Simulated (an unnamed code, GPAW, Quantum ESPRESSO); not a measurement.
# Monolayer SrPb2N2: surface electronic structure, part 2 of 7

Aim: the bands that angle-resolved photoemission would see on monolayer SrPb2N2, and the vacuum level. Spin–orbit coupling is left out of the bands unless a step names it.

unnamed code, Quantum ESPRESSO 7.5 and GPAW 26.7.0; DFT, LDA, plane-wave PAW, default files, scalar-relativistic (the session's first sound run).

So far, gap on the k-mesh (eV): step 2 (the crystal that the slab is cut from) 0.333.

**3. Relaxing the atoms**

System of this step: SrPb2N2. The cell holds 5 atoms: 2 Pb, 2 N and 1 Sr. Cell: a = 3.582 Å, b = 3.582 Å, c = 20.807 Å, α = 90.0°, β = 90.0°, γ = 120.0°. It derives from SrPb2N2. How the cell was made: sheets cut from a layered crystal; 1 sheet. Regions: L1, 1 atom (1 Pb); L2, 1 atom (1 N); L3, 1 atom (1 Sr); rest, 2 atoms (1 N and 1 Pb). Vacuum lies along c.

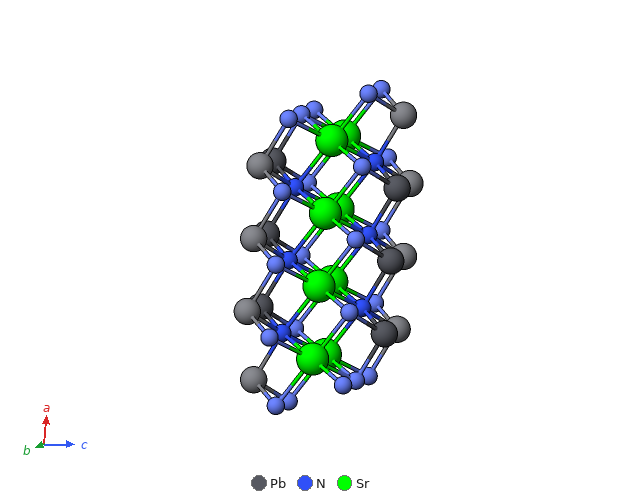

The cell of this step (lead dark grey, nitrogen blue, strontium green). 3×1×1 cells are drawn. Some periodic images of atoms are drawn too.

The cut or typed positions aren't at rest, and spectra shift with geometry, so the relaxation comes first. A dispersion term is on. Its parameters are those fitted for PBE, a rough choice beside LDA, which binds strongly by itself.

The input, input.yaml:

```yaml
crystal:
  lattice:
    - [3.582427952, 0.0, 0.0]
    - [-1.791213976, 3.102473613, 0.0]
    - [0.0, 0.0, 20.807360457]
  atoms:
    - { symbol: Pb, position: [0.333333333, 0.666666667, 0.639550628] }
    - { symbol: "N", position: [0.666666667, 0.333333333, 0.578555449] }
    - { symbol: Sr, position: [0.0, 0.0, 0.5] }
    - { symbol: "N", position: [0.333333333, 0.666666667, 0.421444551] }
    - { symbol: Pb, position: [0.666666667, 0.333333333, 0.360449372] }
kpoints:
  mp_grid: { grid: [6, 6, 1] }
scf:
  occupations: { method: fermi_dirac, width: 0.02 }
  n_extra_bands: 8
hamiltonian:
  xc: lda
  pseudopotentials: { kind: paw }
  dispersion: d3bj
output:
  forces: true
  write_potential: true
  volumetric_format: []
relax:
  f_tol: 0.03
  max_steps: 45
  cell: { fix: [c, alpha, beta] }
```

Launch:

```console
> dft run input.yaml --threads 4 --pin off --max-ram 12288MiB --backend cpu --events-out ev --progress --plain --runs-dir out
```

Numbers of over 12 decimals in the logs are rounded to 6 here.

Output:

```text
Warning: the engine holds no damping parameters fitted to this dispersion correction and functional, so the run takes those fitted to pbe (hamiltonian.dispersion, under Limitations)
[...]
Crystal: 5 atoms, lattice volume = 231.261 Å³
Basis set: ecut = 420 eV, 4431 PW (Γ)
Bands: 32, of which v1, the nominal top of the filled ones, is band 24 counted from 1 (23 counted from 0)
Symmetry: 12 space group operations
[...]
k-points: 7 of 36
[...]
SCF iter   1: F=—  HF=-27398.770648 eV  |F-HF|=—  |Δ(HF+E_count)|=         —  Δρ=7.43e-3  dr2=1.87e-1  ethr=1.77e-3  ⟨swp⟩=11.7  Hψ=1527  notcnv=0  defer=1
[...]
SCF iter   8: F=-27398.726255 eV  HF=-27398.726255 eV  |F-HF|=3.69e-8  |Δ(HF+E_count)|=   3.27e-7  Δρ=4.37e-6  dr2=5.29e-8  ethr=2.08e-10  ⟨swp⟩=11.1  Hψ=2051  notcnv=0
SCF 1 converged in 8 iterations: F = -27398.726255 eV  dr2 = 5.29e-8
[...]
relax step   1: F+E_penalty+E_count = -27398.72625493 eV  Δ(F+E_penalty+E_count) = +0.000e0 eV  max|allowed force component| = 4.931e-1 eV/Å  Δτ_max = 0.0000 Å  P = -2.728 GPa  Ω = 231.261 Å³  fix = [c, alpha, beta]  reactions: c -2.171 GPa  (8 SCF iters, dr2 threshold 1.00e-7 eV, accepted)
Crystal: 5 atoms, lattice volume = 213.831 Å³
Basis set: ecut = 420 eV, 4149 PW (Γ)
[...]
iter 1 solved again at ethr=2.93e-3 eV; its pass at ethr=3.10e-3 eV (dr2=1.41e0 eV) is discarded
[...]
SCF iter   8: F=-27398.741408 eV  HF=-27398.741408 eV  |F-HF|=4.07e-8  |Δ(HF+E_count)|=   4.24e-7  Δρ=6.58e-6  dr2=8.86e-8  ethr=1.04e-9  ⟨swp⟩=13.3  Hψ=1995  notcnv=0
SCF 2 converged in 8 iterations: F = -27398.741408 eV  dr2 = 8.86e-8
relax step   2: F+E_penalty+E_count = -27398.74140825 eV  Δ(F+E_penalty+E_count) = -1.515e-2 eV  max|allowed force component| = 7.879e-1 eV/Å  Δτ_max = 0.1950 Å  P = +2.752 GPa  Ω = 213.831 Å³  energy of the carried Pulay correction = +1.241e-2 eV  fix = [c, alpha, beta]  reactions: c +3.956 GPa  (8 SCF iters, dr2 threshold 5.00e-7 eV, accepted)
Crystal: 5 atoms, lattice volume = 214.003 Å³
[...]
SCF iter   8: F=-27398.892031 eV  HF=-27398.892031 eV  |F-HF|=4.07e-9  |Δ(HF+E_count)|=   2.30e-7  Δρ=2.33e-6  dr2=1.46e-8  ethr=1.04e-9  ⟨swp⟩=12.7  Hψ=1874  notcnv=0
SCF 3 converged in 8 iterations: F = -27398.892031 eV  dr2 = 1.46e-8
relax step   3: F+E_penalty+E_count = -27398.89203107 eV  Δ(F+E_penalty+E_count) = -1.506e-1 eV  max|allowed force component| = 3.876e-1 eV/Å  Δτ_max = 0.1940 Å  P = -0.147 GPa  Ω = 214.003 Å³  energy of the carried Pulay correction = +1.228e-2 eV  fix = [c, alpha, beta]  reactions: c -1.035 GPa  (8 SCF iters, dr2 threshold 5.00e-7 eV, accepted)
[...]
relax step   4: F+E_penalty+E_count = -27398.90508432 eV  Δ(F+E_penalty+E_count) = -1.305e-2 eV  max|allowed force component| = 1.669e-1 eV/Å  Δτ_max = 0.0362 Å  P = +0.299 GPa  Ω = 214.869 Å³  energy of the carried Pulay correction = +1.164e-2 eV  fix = [c, alpha, beta]  reactions: c +0.002 GPa  (6 SCF iters, dr2 threshold 5.00e-7 eV, accepted)
[...]
relax step   5: F+E_penalty+E_count = -27398.90869988 eV  Δ(F+E_penalty+E_count) = -3.616e-3 eV  max|allowed force component| = 9.963e-3 eV/Å  Δτ_max = 0.0178 Å  P = +0.028 GPa  Ω = 216.819 Å³  energy of the carried Pulay correction = +1.021e-2 eV  fix = [c, alpha, beta]  reactions: c +0.005 GPa  (6 SCF iters, dr2 threshold 5.00e-7 eV, accepted)
[...]
SCF iter   7: F=-27398.901599 eV  HF=-27398.901599 eV  |F-HF|=2.55e-11  |Δ(HF+E_count)|=  1.09e-11  Δρ=8.69e-8  dr2=1.69e-11  ethr=1.00e-12  ⟨swp⟩=8.3  Hψ=1598  notcnv=0
SCF 6 converged in 7 iterations: F = -27398.901599 eV  dr2 = 1.69e-11
relax step   6: F+E_penalty+E_count = -27398.90159891 eV  Δ(F+E_penalty+E_count) = +7.101e-3 eV  max|allowed force component| = 9.696e-3 eV/Å  Δτ_max = 0.0000 Å  P = -0.020 GPa  Ω = 216.819 Å³  fix = [c, alpha, beta]  reactions: c -0.022 GPa  stress off target by 1.89e-2 GPa on what of the cell is left free  SCF on the basis re-selected at this cell (its energy is not comparable with the rows above)  (7 SCF iters)
basis re-selected at this cell: Δ(F+E_penalty+E_count) = +7.101e-3 eV, ΔP = -0.048 GPa vs the last step (what re-selecting the basis moved, of the pressure what is left beyond the Pulay correction that the steps carried, after the strain that the cell walked since its last selection, with what the two solves' SCF thresholds leave and, on support functions, any second-order correction that the steps lacked; it is no m [...]
WARN: The output density's exchange-correlation potential varies sharply where the density is thin. Do not read a vacuum level from v_tot or v_xc, or from such a field of the output density. On a cell that repeats whose density bears no net charge and no dipole along the vacuum's axis use v_es (v_loc + v_h of the components); under efield.dipole_correction with no amplitude use v_es + v_field, which holds any externa [...]
SCF converged after 7 iterations
Free energy (F): -27398.901599 eV
[...]
Internal energy: -27398.901599 eV  (E = F + TS)
E sigma→0 (E₀):  -27398.901599 eV
Fermi energy:    2.406526 eV
[...]
--- Forces (eV/Å), atoms counted from 1 ---
  atom   1  Pb     0.00000000     0.00000000     0.00298640
  atom   2  N      0.00000000     0.00000000    -0.00969638
  atom   3  Sr     0.00000000    -0.00000000     0.00000000
  atom   4  N      0.00000000    -0.00000000     0.00969638
  atom   5  Pb     0.00000000     0.00000000    -0.00298640
  max |Σ_I F_I| component: 9.25e-18 eV/Å
--- Stress (GPa, compression-positive) ---
       -0.018910      -0.000000       0.000000
       -0.000000      -0.018910       0.000000
        0.000000       0.000000      -0.022008
  P = ⅓ Tr σ = -0.0199 GPa (-0.199 kbar)
--- Band table (eV; the first three rows and the last of 7) ---
  k-point 0: bands = [... 20 lower, 0.6171, 1.2320, 1.2320, 1.5097, 3.2979, 3.9098, 6.0987, 6.5201, ... 4 higher]
  k-point 1: bands = [... 20 lower, 0.4882, 0.7637, 0.9606, 1.4502, 4.2571, 4.6018, 6.0918, 6.7171, ... 4 higher]
  k-point 2: bands = [... 20 lower, 0.0714, 0.5822, 0.6940, 1.3574, 4.1103, 4.4658, 5.3536, 6.1984, ... 4 higher]
  k-point 6: bands = [... 20 lower, -0.4119, -0.4119, 0.8724, 0.8724, 4.3005, 4.5918, 5.4786, 5.4786, ... 4 higher]
--- Relaxed structure (5 steps of the walk, 5 accepted, 1 SCFs on fresh bases) ---
  F+E_penalty+E_count = -27398.90159891 eV   max|allowed force component| = 9.696e-3 eV/Å   (the final SCF, on the basis selected at the relaxed cell)
  cell:  # Å, volume = 216.8188 Å³
    - [3.468763, 0.0, 0]
    - [-1.734382, 3.004037, 0]
    - [0, 0, 20.807360457]
  atoms:
    - { symbol: Pb, position: [0.333333, 0.666667, 0.637216] }
    - { symbol: N, position: [0.666667, 0.333333, 0.576210] }
    - { symbol: Sr, position: [0, 0, 0.5] }
    - { symbol: N, position: [0.333333, 0.666667, 0.423790] }
    - { symbol: Pb, position: [0.666667, 0.333333, 0.362784] }
```

Wall time 3.5 s (4 threads of Intel Xeon 6975P-C (Granite Rapids), shared host); peak memory 0.6 GiB.

Step by step:

```csv
step,energy less that of the first step (eV),largest force component (eV/Å),pressure (GPa),volume (Å³)
1,0.0000,0.4931,-2.73,231.26
2,-0.0152,0.7879,2.75,213.83
3,-0.1658,0.3876,-0.15,214.00
4,-0.1788,0.1669,0.30,214.87
5,-0.1824,0.0100,0.03,216.82
6*,-0.1753,0.0097,-0.02,216.82
```

Relaxation steps marked * repeat the geometry before them on a plane-wave basis chosen anew for their cell, so energy and pressure can jump there.

The run keeps the 12 symmetry operations that it works with, so distortions that break them were not tested.

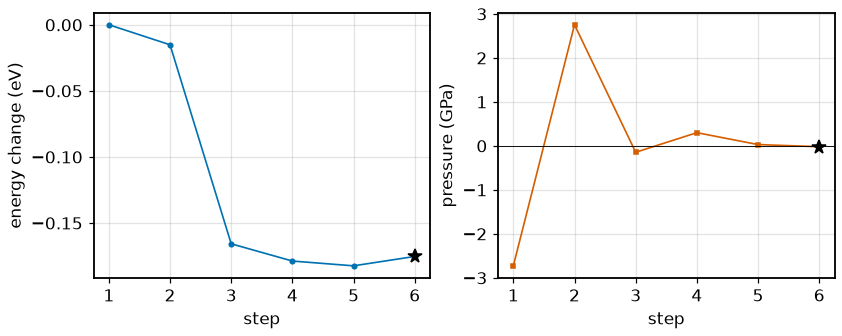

Energy and pressure along the relaxation. Stars mark steps on a basis chosen anew.

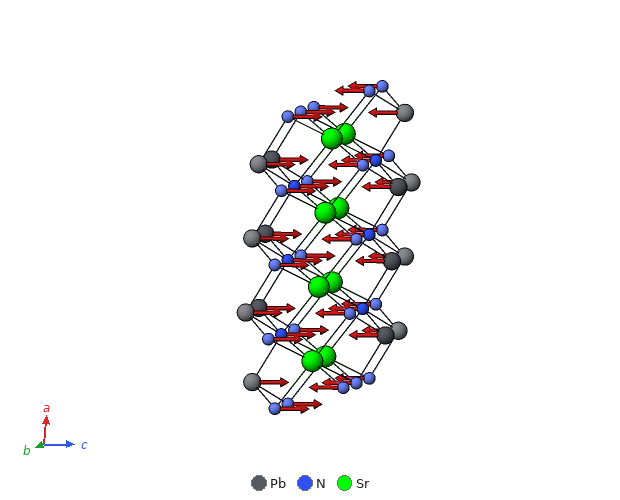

Displacements in the relaxation, exaggerated, measured against the changing cell; the longest in the cell stands for 0.05 Å. 3×1×1 cells are drawn. Some periodic images of atoms are drawn too.

```csv
cell as run,before,after,change
a (Å),3.582,3.469,-3.2 %
b (Å),3.582,3.469,-3.2 %
```

The atoms that moved most (Å, along periodic axes as changes of fractional coordinates times the final cell, across vacuum about the mean position):

```csv
atom,dx,dy,dz,length
N2,0.000,0.000,-0.049,0.049
N4,0.000,0.000,0.049,0.049
Pb5,0.000,0.000,0.049,0.049
Pb1,0.000,0.000,-0.049,0.049
```

The relaxed structure:

```xyz
5
Lattice="3.4688 0.0000 0.0000 -1.7344 3.0040 0.0000 0.0000 0.0000 20.8074" Properties=species:S:1:pos:R:3
Pb    0.0000    2.0027   13.2588
N     1.7344    1.0013   11.9894
Sr    0.0000    0.0000   10.4037
N     0.0000    2.0027    8.8179
Pb    1.7344    1.0013    7.5486
```

A gap read on the k-mesh alone can miss the band edges.

Numbers from this step:

- free energy: -27398.9016 eV
- Fermi energy: 2.407 eV
- pressure: -0.01994 GPa
- gap on the k-mesh: 1.788 eV
- ionisation potential, upper face: 5.103 eV
- upper vacuum level less the lowest empty level (Kohn–Sham affinity): 3.314 eV
- ionisation potential, lower face: 5.103 eV

The relaxation ends with a largest force component of 0.0097 eV/Å.

**4. Layer-resolved bands, DOS and potential**

The main run: bands along the zone's path, the projected DOS and the planar potential.

The input, input.yaml:

```yaml
crystal:
  lattice:
    - [3.4687631412, 0.0, 0.0]
    - [-1.7343815706, 3.004037, 0.0]
    - [0.0, 0.0, 20.807360457]
  atoms:
    - { symbol: Pb, position: [0.3333333333, 0.6666666667, 0.6372157843] }
    - { symbol: "N", position: [0.6666666667, 0.3333333333, 0.5762100735] }
    - { symbol: Sr, position: [0.0, 0.0, 0.5] }
    - { symbol: "N", position: [0.3333333333, 0.6666666667, 0.4237899265] }
    - { symbol: Pb, position: [0.6666666667, 0.3333333333, 0.3627842157] }
kpoints:
  mp_grid: { grid: [12, 12, 1] }
scf:
  occupations: { method: fermi_dirac, width: 0.02 }
  n_extra_bands: 8
hamiltonian:
  xc: lda
  pseudopotentials: { kind: paw }
output:
  forces: true
  write_potential: true
  volumetric_format: []
  efg: { contact_densities: true }
  dos:
    projected: true
    de: 0.05
    e_range: [-30, 12]
    method: { smearing: { sigma: 0.12, scheme: gaussian } }
  eigenstates:
    kpoints:
      - [0.33333333, 0.33333333, 0.0]
      - [0.31666667, 0.31666667, 0.0]
      - [0.3, 0.3, 0.0]
      - [0.28333333, 0.28333333, 0.0]
      - [0.26666667, 0.26666667, 0.0]
      - [0.25, 0.25, 0.0]
      # [... 40 more points ...]
      - [0.36666667, 0.26666667, 0.0]
      - [0.35, 0.3, 0.0]
    e_range: [-8.0, 6.0]
    unfold:
      supercell_matrix: [[1, 0, 0], [0, 1, 0], [0, 0, 1]]
      layers:
        axis: 3
        edges: [0.170545, 0.451361, 0.451461, 0.548539, 0.548639, 0.829455]
```

Output:

```text
[...]
Crystal: 5 atoms, lattice volume = 216.819 Å³
Basis set: ecut = 420 eV, 4251 PW (Γ)
Bands: 32, of which v1, the nominal top of the filled ones, is band 24 counted from 1 (23 counted from 0)
Symmetry: 12 space group operations
[...]
k-points: 19 of 144
[...]
SCF iter   1: F=—  HF=-27397.707173 eV  |F-HF|=—  |Δ(HF+E_count)|=         —  Δρ=7.44e-3  dr2=2.22e-1  ethr=1.77e-3  ⟨swp⟩=11.6  Hψ=4203  notcnv=0  defer=1
[...]
SCF iter   8: F=-27397.650931 eV  HF=-27397.650931 eV  |F-HF|=4.91e-10  |Δ(HF+E_count)|=   2.88e-8  Δρ=1.57e-6  dr2=4.07e-9  ethr=2.08e-10  ⟨swp⟩=20.9  Hψ=6046  notcnv=0
SCF 1 converged in 8 iterations: F = -27397.650931 eV  dr2 = 4.07e-9
[...]
NSCF: frozen V_eff on 48 k-points
[...]
SCF converged after 8 iterations
Free energy (F): -27397.650931 eV
[...]
Internal energy: -27397.650931 eV  (E = F + TS)
E sigma→0 (E₀):  -27397.650931 eV
Fermi energy:    2.449364 eV
[...]
--- Forces (eV/Å), atoms counted from 1 ---
  atom   1  Pb     0.00000000     0.00000000     0.12328266
  atom   2  N     -0.00000000     0.00000000     0.00347306
  atom   3  Sr    -0.00000000     0.00000000     0.00000000
  atom   4  N      0.00000000    -0.00000000    -0.00347306
  atom   5  Pb    -0.00000000    -0.00000000    -0.12328266
  max |Σ_I F_I| component: 1.39e-17 eV/Å
[...]
atom   1  Pb V_zz =   -27.911840   η = 0.0000   by run symmetry: allowed
            electrostatic potential = -17471.089419 V   contact ρ = 16469013.142599 e/Å³
  atom   2  N  V_zz =    -1.412795   η = 0.0000   by run symmetry: allowed
            electrostatic potential = -509.990502 V   contact ρ = 1394.034936 e/Å³
  atom   3  Sr V_zz =    -4.055936   η = 0.0000   by run symmetry: allowed
            electrostatic potential = -5505.337323 V   contact ρ = 399270.621717 e/Å³
  atom   4  N  V_zz =    -1.412795   η = 0.0000   by run symmetry: allowed
            electrostatic potential = -509.990502 V   contact ρ = 1394.034936 e/Å³
  atom   5  Pb V_zz =   -27.911840   η = 0.0000   by run symmetry: allowed
            electrostatic potential = -17471.089419 V   contact ρ = 16469013.142599 e/Å³
--- Band table (eV; the first three rows and the last of 19) ---
  k-point 0: bands = [... 20 lower, 0.6079, 1.2223, 1.2223, 1.5030, 3.2943, 3.9052, 6.0965, 6.5176, ... 4 higher]
  k-point 1: bands = [... 20 lower, 0.5798, 0.8606, 1.1426, 1.5662, 3.7151, 4.0159, 6.1974, 6.5833, ... 4 higher]
  k-point 2: bands = [... 20 lower, 0.4791, 0.7572, 0.9513, 1.4425, 4.2529, 4.5973, 6.0873, 6.7127, ... 4 higher]
  k-point 18: bands = [... 20 lower, -0.4193, -0.4193, 0.8668, 0.8668, 4.2958, 4.5865, 5.4747, 5.4747, ... 4 higher]
```

Run time: 4 s. Hardware: 4 threads; peak memory 0.73 GiB.

Numbers from this step:

```yaml
free_energy: -27397.6509 eV
fermi_energy: 2.449 eV
gap_on_the_k_mesh: 1.728 eV
share_of_occupied_states_in_no_projected_shell: 0.009 of the occupied states in the window
ionisation_potential_upper_face: 5.049 eV
upper_vacuum_level_less_the_lowest_empty_level_kohn_sham_affinity: 3.321 eV
ionisation_potential_lower_face: 5.049 eV
```

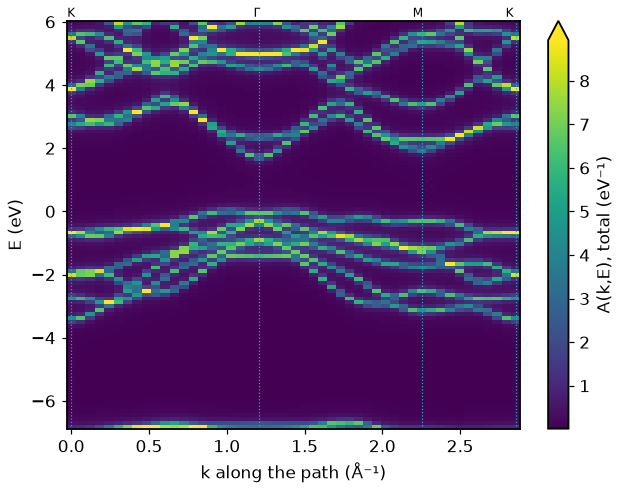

A(k,E), total over k along the path and E. Zero: valence-band maximum.

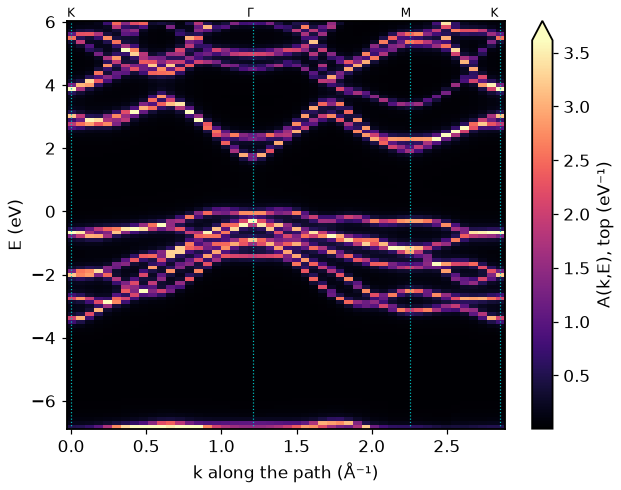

A(k,E), top over k along the path and E. Zero: valence-band maximum.

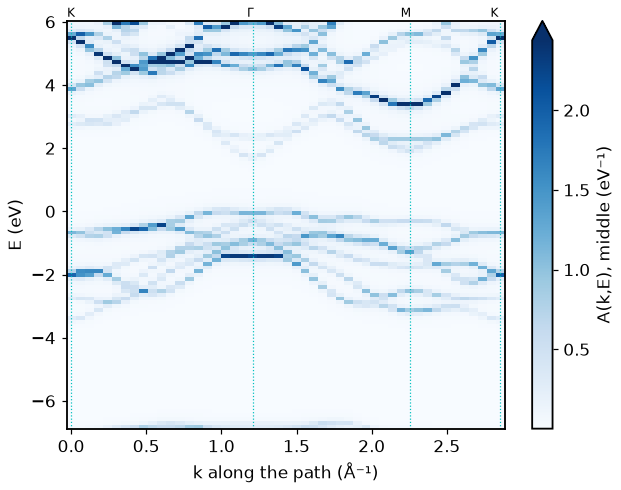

A(k,E), middle over k along the path and E. Zero: valence-band maximum.

Peaks of A(k,E) at the labelled points: for each region the eleven nearest the zero at most, each over 6 % of that point's highest, and the highest may be left out; weight and spread sum the levels within three half widths or 0.3 eV, so near peaks share levels. Peaks of the spectral function, the first 40 of 85 rows:

```csv
point,weight on,E (eV),A (1/eV),weight near the peak,rms spread of levels (eV)
K,total,-3.42,6.301,1,0
K,total,-2.72,6.234,1,0
K,total,-1.98,12.42,2,0
K,total,-0.7,12.73,2,0
K,total,2.72,6.472,2,0.145
K,total,3.02,6.578,2,0.145
K,total,3.9,12.64,2,0
K,total,5.52,12.45,2,0
K,top,-3.42,2.972,0.472,0
K,top,-2.72,2.93,0.471,0
K,top,-1.98,4.763,0.766,0
K,top,-0.7,5.61,0.882,0
K,top,2.72,3.036,0.948,0.145
K,top,3.02,3.146,0.948,0.145
K,top,3.9,5.44,0.861,0
K,top,5.52,3.875,0.622,0
K,middle,-3.42,0.355,0.056,0
K,middle,-2.72,0.372,0.058,0
K,middle,-1.98,2.881,0.465,0
K,middle,-0.7,1.504,0.236,0
K,middle,2.72,0.398,0.103,0.143
K,middle,3.02,0.283,0.103,0.143
K,middle,3.9,1.759,0.278,0
K,middle,5.52,4.687,0.754,0
Γ,total,-6.76,6.389,1,0
Γ,total,-1.42,6.515,1,0
Γ,total,-0.96,12.91,2,0
Γ,total,-0.34,12.8,3,0.132
Γ,total,-0.06,6.701,3,0.132
Γ,total,1.72,6.373,1,0
Γ,total,2.34,6.388,1,0
Γ,total,4.52,6.417,1,0
Γ,total,4.96,9.099,2,0.033
Γ,total,5,9.094,2,0.033
Γ,total,6.08,14.99,3,0.031
Γ,top,-6.76,2.926,0.458,0
Γ,top,-1.42,2.062,0.313,0
Γ,top,-0.96,5.461,0.847,0
Γ,top,-0.34,5.971,1.347,0.129
Γ,top,-0.06,2.773,1.347,0.129
```

(Continued in part 3 of 7.)

[Logs are printed without paths, hosts, clocks, repeated set-up lines and the standing remarks that a program may print on its own settings, such as how far it seeks lower states.]

[Hosts, paths, dates, database ids (printed as entryN), source tags and the programs' standing remarks are cut or masked in the printed files.]

[Maps of the electrostatic potential energy from the unnamed code leave out the sawtooth potential of an applied field or a dipole correction, so their vacuum need not be flat; work functions include it.]
